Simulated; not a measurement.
# BAs: how the gap follows the volume

BAs in the cubic space group F4̄3m, with a = 4.809 Å. The volume was set and the cell shape and atoms relaxed; bands by Quantum ESPRESSO with PBE. The gap is that between the band edges, searched over the whole zone.

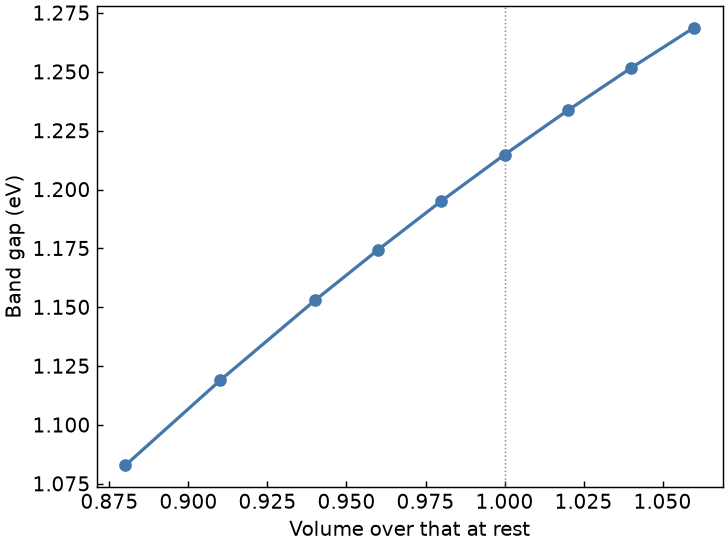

Around the cell at rest the gap widens as the crystal expands: dE_g/d(ln V) is 1.0 eV, or −7 meV/GPa. The gap itself is probably too small, as PBE gaps mostly are. Spin–orbit coupling is left out.

Unless a measurement is named, the values are calculated.

Wall times in the study that this comes from, which may hold more runs than are used here (Quantum ESPRESSO's pw.x, PBE, BAs, 2 atoms, cutoff 84 Ry), all on 4 MPI ranks of AMD EPYC 7B13 (Zen 3), shared host:

| run | k-mesh | dense mesh | runs | wall time |
| --- | --- | --- | --- | --- |
| SCF | 6×6×6 | – | 1 | 2.9 s |
| cell relaxation | 8×8×8 | – | 1 | 15 s |
| SCF | 8×8×8 | – | 10 | 3.8 to 5 s each |
| states at fixed density | 16×16×16 | 16×16×16 | 9 | 8.5 to 11 s each |
| bands at fixed density | – | – | 31 | 2.6 to 10 s each |

Each time is that of one step. Some steps read the files of earlier runs, which need not all be listed here.

[This study's Quantum ESPRESSO runs used version 7.5.]
